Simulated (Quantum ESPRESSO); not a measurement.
# Collinear magnetic orders of BaFeO3 with Quantum ESPRESSO

Aim: find out which collinear order of BaFeO3 costs least.

Program: Quantum ESPRESSO 7.5. Level of theory: PBE with U = 4.5 eV on Fe d (ortho-atomic projectors); plane waves with GBRV 1.5 PBE potentials, no spin-orbit coupling. Results are calculated unless marked as measured.

## 1. Set-up

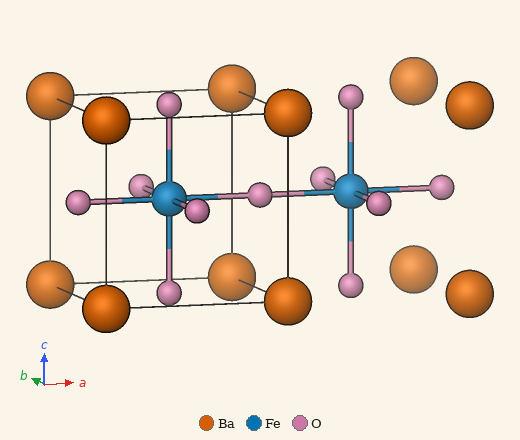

The starting structure, seen slightly off an axis (barium orange, iron blue, oxygen pink). 2×1×1 cells are drawn. Some periodic images of atoms are drawn too.

The cell comes from Materials Project 2023-11-01, a database of computed structures, and need not be the stable phase.

## 2. Run 1 (ferro +)

The signs are those of the starting moments on the seeded atoms, the atoms that are given a moment.

Contents of pw.in:

```
&CONTROL
  calculation = 'scf'
  prefix = 'pwscf'
  outdir = './tmp'
  pseudo_dir = './pseudo'
  disk_io = 'nowf'
/
&SYSTEM
  ibrav = 0
  celldm(1) = 8
  nat = 5
  ntyp = 3
  ecutwfc = 40
  ecutrho = 280
  nbnd = 33
  occupations = 'smearing'
  smearing = 'fd'
  degauss = 0.00367493
  nspin = 2
  starting_magnetization(1) = 0
  starting_magnetization(2) = 0.25
  starting_magnetization(3) = 0
/
&ELECTRONS
  conv_thr = 1d-08
  electron_maxstep = 150
  mixing_beta = 0.3
/
ATOMIC_SPECIES
Ba    137.3270 ba_pbe_v1.uspp.F.UPF
Fe     55.8450 fe_pbe_v1.5.uspp.F.UPF
O      15.9990 o_pbe_v1.2.uspp.F.UPF
CELL_PARAMETERS alat
   0.9334223469669    0.0000000000000    0.0000000000000
   0.0000000000000    0.9334223469669    0.0000000000000
   0.0000000000000    0.0000000000000    0.9334223469669
ATOMIC_POSITIONS crystal
Ba      0.0000000000    0.0000000000    0.0000000000
Fe      0.5000000000    0.5000000000    0.5000000000
O       0.0000000000    0.5000000000    0.5000000000
O       0.5000000000    0.0000000000    0.5000000000
O       0.5000000000    0.5000000000    0.0000000000
K_POINTS automatic
6 6 6 0 0 0
HUBBARD {ortho-atomic}
U Fe-3d 4.5000
```

The run is started by

```
OMP_NUM_THREADS=1 mpirun -n 4 pw.x -nk 4 -in pw.in > pw.out
```

Output:

```text
Program PWSCF v.7.5 starts

     Message from routine setup:
     using ibrav=0 with symmetry is DISCOURAGED, use correct ibrav instead

     K-points division:     npool     =       4
     Subspace diagonalization in iterative solution of the eigenvalue problem:

     G-vector sticks info
     --------------------
     sticks:   dense  smooth     PW     G-vecs:    dense   smooth      PW
     Sum        1237     709    221                32987    14147    2517

     Using Slab Decomposition

     bravais-lattice index     =            0
     lattice parameter (alat)  =       8.0000  a.u.
     unit-cell volume          =     416.3941 (a.u.)^3
     number of atoms/cell      =            5
     number of atomic types    =            3
     number of electrons       =        44.00
     number of Kohn-Sham states=           33
     kinetic-energy cutoff     =      40.0000  Ry
     charge density cutoff     =     280.0000  Ry
     scf convergence threshold =      1.0E-08
     mixing beta               =       0.3000
     number of iterations used =            8  plain     mixing
     Exchange-correlation= SLA  PW   PBE  PBE
                           (   1   4   3   4   0   0   0)
     Hubbard projectors: ortho-atomic
     Hubbard parameters of DFT+U (Dudarev formulation) in eV:
     U(Fe-3d) =  4.5000

     Internal variables: lda_plus_u =T, lda_plus_u_kind = 0

     Internal variables: orbital_resolved =F, hub_pot_fix =F, apply_U = F

     celldm(1)=   8.000000  celldm(2)=   0.000000  celldm(3)=   0.000000
     celldm(4)=   0.000000  celldm(5)=   0.000000  celldm(6)=   0.000000

     crystal axes: (cart. coord. in units of alat)
               a(1) = (   0.933422   0.000000   0.000000 )
               a(2) = (   0.000000   0.933422   0.000000 )
               a(3) = (   0.000000   0.000000   0.933422 )

     reciprocal axes: (cart. coord. in units 2 pi/alat)
               b(1) = (  1.071326  0.000000  0.000000 )
               b(2) = (  0.000000  1.071326  0.000000 )
               b(3) = (  0.000000  0.000000  1.071326 )

     PseudoPot. # 1 for Ba read from file:
     ba_pbe_v1.uspp.F.UPF
     Pseudo is Ultrasoft + core correction, Zval = 10.0
     Generated by new atomic code, or converted to UPF format
     Using radial grid of  907 points,  7 beta functions with:
                l(1) =   0
                l(2) =   0
                l(3) =   1
                l(4) =   1
                l(5) =   2
                l(6) =   2
                l(7) =   3
     Q(r) pseudized with  6 coefficients,  rinner =    1.700   1.700   1.700
                                                       1.700   1.700   1.700
                                                       1.700

     PseudoPot. # 2 for Fe read from file:
     fe_pbe_v1.5.uspp.F.UPF
     Pseudo is Ultrasoft + core correction, Zval = 16.0
     Generated by new atomic code, or converted to UPF format
     Using radial grid of  861 points,  6 beta functions with:
                l(1) =   0
                l(2) =   0
                l(3) =   1
                l(4) =   1
                l(5) =   2
                l(6) =   2
     Q(r) pseudized with  8 coefficients,  rinner =    1.000   1.000   1.000
                                                       1.000   1.000

     PseudoPot. # 3 for O  read from file:
     o_pbe_v1.2.uspp.F.UPF
     Pseudo is Ultrasoft + core correction, Zval =  6.0
     Generated by new atomic code, or converted to UPF format
     Using radial grid of  737 points,  5 beta functions with:
                l(1) =   0
                l(2) =   0
                l(3) =   1
                l(4) =   1
                l(5) =   2
     Q(r) pseudized with  8 coefficients,  rinner =    0.900   0.900   0.900
                                                       0.900   0.900

     atomic species   valence    mass     pseudopotential
     Ba               10.00   137.32700     Ba( 1.00)
     Fe               16.00    55.84500     Fe( 1.00)
     O                 6.00    15.99900     O ( 1.00)

     Starting magnetic structure
     atomic species   magnetization
     Ba              0.000
     Fe              0.250
     O               0.000

     48 Sym. Ops., with inversion, found

   Cartesian axes

     site n.     atom                  positions (alat units)
         1        Ba     tau(   1) = (   0.0000000   0.0000000   0.0000000  )
         2        Fe     tau(   2) = (   0.4667112   0.4667112   0.4667112  )
         3        O      tau(   3) = (   0.0000000   0.4667112   0.4667112  )
         4        O      tau(   4) = (   0.4667112   0.0000000   0.4667112  )
         5        O      tau(   5) = (   0.4667112   0.4667112   0.0000000  )

     number of k points=    20  Fermi-Dirac smearing, width (Ry)=  0.0037
                       cart. coord. in units 2pi/alat
        k(    1) = (   0.0000000   0.0000000   0.0000000), wk =   0.0046296
        k(    2) = (   0.0000000   0.0000000   0.1785544), wk =   0.0277778
        k(    3) = (   0.0000000   0.0000000   0.3571088), wk =   0.0277778
        k(    4) = (   0.0000000   0.0000000  -0.5356632), wk =   0.0138889
        k(    5) = (   0.0000000   0.1785544   0.1785544), wk =   0.0555556
        [... 15 further k-points ...]

     Dense  grid:    32987 G-vectors     FFT dimensions: (  40,  40,  40)

     Smooth grid:    14147 G-vectors     FFT dimensions: (  32,  32,  32)

     Check: negative core charge=   -0.000020
     Generating pointlists ...
     new r_m :   0.2723 (alat units)  2.1781 (a.u.) for type    1
     new r_m :   0.1925 (alat units)  1.5401 (a.u.) for type    2
     new r_m :   0.1925 (alat units)  1.5401 (a.u.) for type    3

     Initial potential from superposition of free atoms

     starting charge      42.9850, renormalised to      44.0000

     negative rho (up, down):  4.817E-02 4.820E-02

     STARTING HUBBARD OCCUPATIONS:

     =================== HUBBARD OCCUPATIONS ===================
     ------------------------ ATOM    2 ------------------------
     Tr[ns(  2)] (up, down, total) =   5.00000  0.00000  5.00000
     Atomic magnetic moment for atom   2 =   5.00000
     [... lines left out ...]
     Number of occupied Hubbard levels =    5.0000

     Atomic wfc used for Hubbard projectors are orthogonalized

     Starting wfcs are   38 randomized atomic wfcs

     Self-consistent Calculation

     iteration #  1     ecut=    40.00 Ry     beta= 0.30
     Davidson diagonalization with overlap
     ethr =  1.00E-02,  avg # of iterations =  5.7

     =================== HUBBARD OCCUPATIONS ===================
     ------------------------ ATOM    2 ------------------------
     Tr[ns(  2)] (up, down, total) =   4.53371  0.36868  4.90240
     Atomic magnetic moment for atom   2 =   4.16503
     [... lines left out ...]
     Number of occupied Hubbard levels =    4.9024

     negative rho (up, down):  4.655E-02 4.656E-02

     total energy              =    -417.25171668 Ry
     estimated scf accuracy    <       1.27613380 Ry

     total magnetization       =     4.00 Bohr mag/cell
     absolute magnetization    =     4.45 Bohr mag/cell

     iteration #  2     ecut=    40.00 Ry     beta= 0.30
     Davidson diagonalization with overlap
     ethr =  2.90E-03,  avg # of iterations =  2.0

     negative rho (up, down):  4.588E-02 4.591E-02

     total energy              =    -417.40000145 Ry
     estimated scf accuracy    <       1.24029096 Ry

     total magnetization       =     3.90 Bohr mag/cell
     absolute magnetization    =     3.92 Bohr mag/cell

     iteration #  3     ecut=    40.00 Ry     beta= 0.30
     Davidson diagonalization with overlap
     ethr =  2.82E-03,  avg # of iterations =  1.1

     negative rho (up, down):  4.467E-02 4.473E-02

     total energy              =    -417.58363534 Ry
     estimated scf accuracy    <       0.10574515 Ry

     total magnetization       =     4.00 Bohr mag/cell
     absolute magnetization    =     4.36 Bohr mag/cell

     [... further iterations left out ...]

     iteration # 10     ecut=    40.00 Ry     beta= 0.30
     Davidson diagonalization with overlap
     ethr =  2.43E-08,  avg # of iterations =  1.2

     negative rho (up, down):  4.277E-02 4.283E-02

     total energy              =    -417.60225395 Ry
     estimated scf accuracy    <       0.00000031 Ry

     total magnetization       =     4.08 Bohr mag/cell
     absolute magnetization    =     4.38 Bohr mag/cell

     iteration # 11     ecut=    40.00 Ry     beta= 0.30
     Davidson diagonalization with overlap
     ethr =  7.11E-10,  avg # of iterations =  2.0

     negative rho (up, down):  4.277E-02 4.283E-02

     total energy              =    -417.60225416 Ry
     estimated scf accuracy    <       0.00000015 Ry

     total magnetization       =     4.08 Bohr mag/cell
     absolute magnetization    =     4.38 Bohr mag/cell

     iteration # 12     ecut=    40.00 Ry     beta= 0.30
     Davidson diagonalization with overlap
     ethr =  3.31E-10,  avg # of iterations =  1.0

     negative rho (up, down):  4.277E-02 4.283E-02

     total energy              =    -417.60225419 Ry
     estimated scf accuracy    <       0.00000005 Ry

     total magnetization       =     4.08 Bohr mag/cell
     absolute magnetization    =     4.38 Bohr mag/cell

     iteration # 13     ecut=    40.00 Ry     beta= 0.30
     Davidson diagonalization with overlap
     ethr =  1.12E-10,  avg # of iterations =  1.5

     negative rho (up, down):  4.277E-02 4.283E-02

     Magnetic moment per site  (integrated on atomic sphere of radius R)
     atom   1 (R=0.272)  charge=  6.8007  magn=  0.0066
     atom   2 (R=0.193)  charge= 12.9226  magn=  3.6243
     atom   3 (R=0.193)  charge=  5.3967  magn=  0.0396
     atom   4 (R=0.193)  charge=  5.3967  magn=  0.0396
     atom   5 (R=0.193)  charge=  5.3967  magn=  0.0396

     End of self-consistent calculation

     =================== HUBBARD OCCUPATIONS ===================
     ------------------------ ATOM    2 ------------------------
     Tr[ns(  2)] (up, down, total) =   4.80317  0.91127  5.71443
     Atomic magnetic moment for atom   2 =   3.89190
     [... lines left out ...]
     Number of occupied Hubbard levels =    5.7144

     [... lines left out ...]
     the Fermi energy is    10.6979 ev

!    total energy              =    -417.60225422 Ry
     estimated scf accuracy    <          2.3E-09 Ry
     smearing contrib. (-TS)   =      -0.00080343 Ry
     internal energy E=F+TS    =    -417.60145078 Ry

     The total energy is F=E-TS. E is the sum of the following terms:
     one-electron contribution =    -202.73843300 Ry
     hartree contribution      =     127.00572859 Ry
     xc contribution           =     -79.02012510 Ry
     ewald contribution        =    -262.99924106 Ry
     Hubbard energy            =       0.15061979 Ry

     total magnetization       =     4.08 Bohr mag/cell
     absolute magnetization    =     4.38 Bohr mag/cell

     convergence has been achieved in  13 iterations

=------------------------------------------------------------------------------=
   JOB DONE.
=------------------------------------------------------------------------------=
```

Run time: 21 s. Hardware: 4 MPI ranks of Intel Xeon Platinum 8375C at 2.90GHz (Ice Lake), shared host; peak memory 0.63 GiB; 84 s of CPU time.

Spin moment in the atom's sphere by atom:

```tsv
atom	spin moment in the atom's sphere (μB)
Ba1	0.01
Fe2	3.62
O3	0.04
O4	0.04
O5	0.04
```

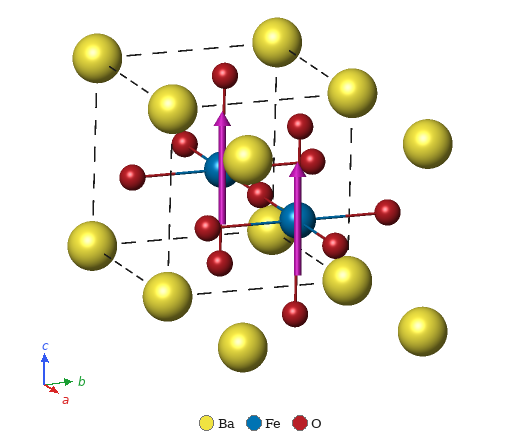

Spin moment in the atom's sphere as arrows, the longest 3.62 μB. Up and down stand for the sign. Arrows give size and sign along the axis of quantisation, drawn up and down the page. 2×1×1 cells are drawn. Some periodic images of atoms are drawn too.

Numbers from this step:

| Quantity | Value |
| --- | --- |
| smearing term TS | 0.01093 eV |
| magnetization | 4.083 μB |
| absolute magnetization | 4.379 μB |
| final state | ferromagnetic |

(Part 1 of 3 ends here.)

[Logs and program files are shortened in this print: banners, set-up blocks, solver, clock and traceback lines can be left out without a mark of their own.]

[Logs are printed without paths, hosts, clocks, repeated set-up lines and the standing remarks that a program may print on its own settings, such as how far it seeks lower states.]

[Hosts, paths, dates, database ids (printed as entryN), source tags and the programs' standing remarks are cut or masked in the printed files.]

[Where a cell is said to come from a database of computed structures, the database is the Materials Project.]
